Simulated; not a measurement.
# Zone-centre vibrations of BeSe

BeSe (space group F4̄3m, No. 216), with a = 5.082 Å. Zone-centre modes computed with LDA by linear response (a plane-wave cutoff of 1197 eV and 8 × 8 × 8 k-points). Each line is drawn with a width of 10 cm⁻¹, chosen for the plot; the lines are those of transverse modes, and the longitudinal ones of polar modes lie higher.

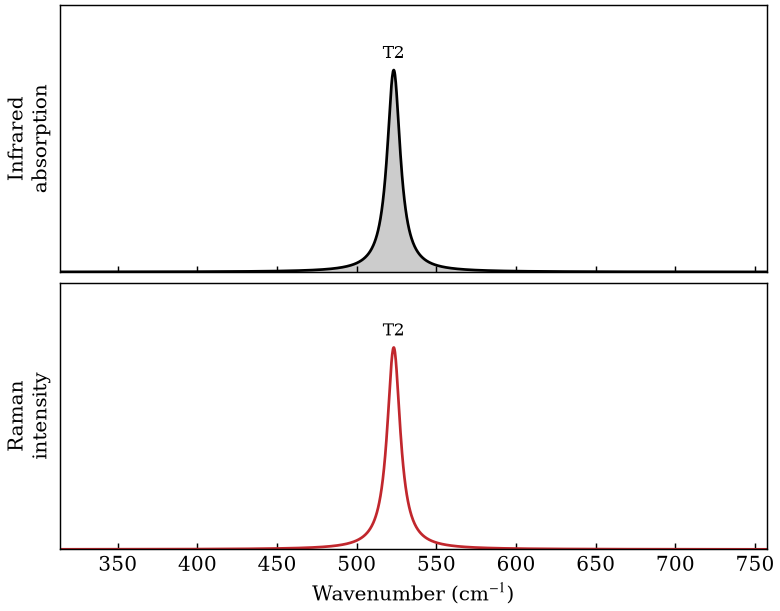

With two atoms in the primitive cell there are 3 optical modes. The two transverse ones lie at 523.2 cm⁻¹; the longitudinal one is lifted by its electric field. The crystal lacks a centre of inversion, which lets a mode appear in both spectra: 523 cm⁻¹. The vibrations raise the dielectric constant from 6.10 (electrons alone) to 7.58. By the Lyddane–Sachs–Teller relation the longitudinal partner of the single infrared mode then lies at 583 cm⁻¹.

Cost of the run (DFPT phonons and Raman tensors, LDA, BeSe, 2 atoms, k-mesh 8×8×8, cutoff 1197.3 eV): 2.7 min of wall time on 2 threads of Intel Xeon Platinum 8488C (Sapphire Rapids), shared host.
